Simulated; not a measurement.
C (slab)

```
C
1.0
     2.46571    0.00000    0.00000
    -1.23285    2.15245    0.00000
     0.00000    0.00000   26.00000
C
2
Direct
  0.99987 0.99974 0.50000
  0.66679 0.33359 0.50000
```

Changed on purpose from its base cell (strain along y +0.008, atoms relaxed).

Theory: DFT PBE+D3(BJ), scalar-relativistic, plane waves, PAW.

In a PAW calculation such maps are meaningful between the atoms, not at the nuclei.

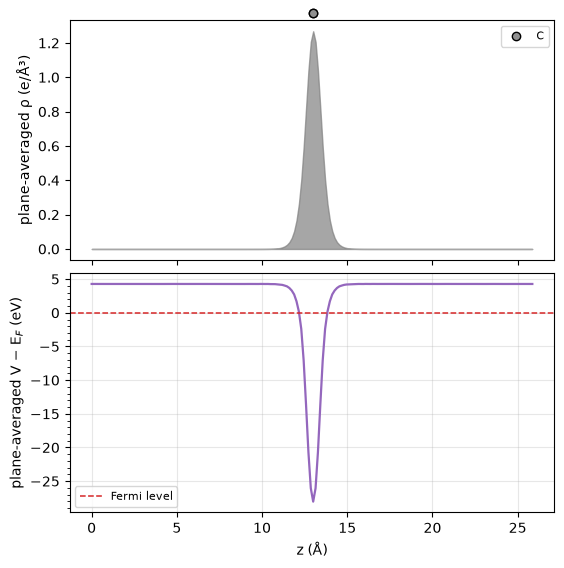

Figure 1. Plane average of the electrostatic potential (local pseudopotential plus Hartree) felt by an electron and of the valence pseudo-density across the slab. Circles mark the heights of the atoms.

> How far above the Fermi level of the calculation is the vacuum level?

4.3 eV.

> What are the slab's thickness and the vacuum gap?

The outermost nuclei are 0.0 Å apart, in 1 atomic plane; the vacuum between periodic images is 26.0 Å wide.

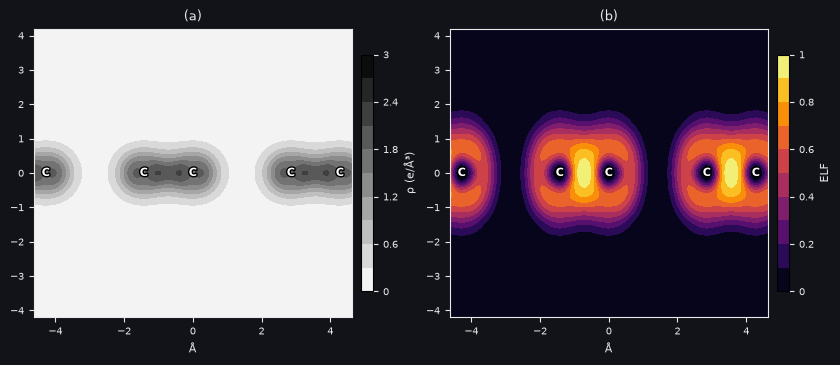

Figure 2. (a) valence pseudo-density; (b) ELF on the (110) plane of the calculation cell, a cut from vacuum to vacuum.

> Read the bonding off the picture.

The section cuts through C sites. C–C (1.43 Å): ρ is about 2 e/Å³ halfway; the ELF peaks at about 0.95 between the atoms; a covalent bond. The density dies away to nearly zero in the vacuum.

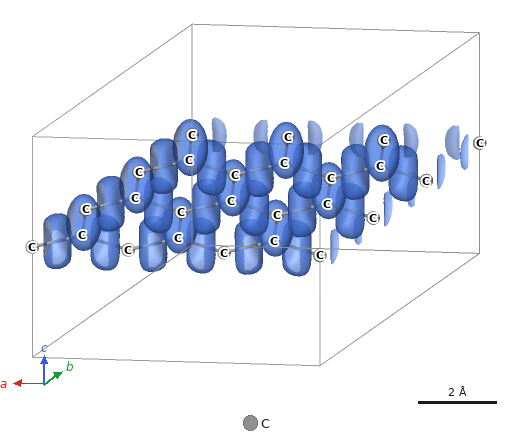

Figure 3. Isosurface of the ELF at 0.75 (blue), seen at an oblique angle. Only the valence region is drawn (cores and ρ < 0.01 e/Å³ removed). Sticks mark near contacts.

> What do the ELF domains correspond to?

At this value the surface marks out three regions between bonded C–C atoms (shared pairs), counted in one cell of 2 atoms. Counts are for one cell; the picture repeats the cell along the surface.

The PBE+D3(BJ) relaxation behind this (2 atoms in its input) took 26 s of wall time on one thread of Arm Neoverse V2. Launch command: `dft run input.yaml --threads 1 --pin off --max-ram 2560MiB --backend cpu --events-out ev --progress --plain --runs-dir out`. The host was shared, so the time is rough. The program was a development build.
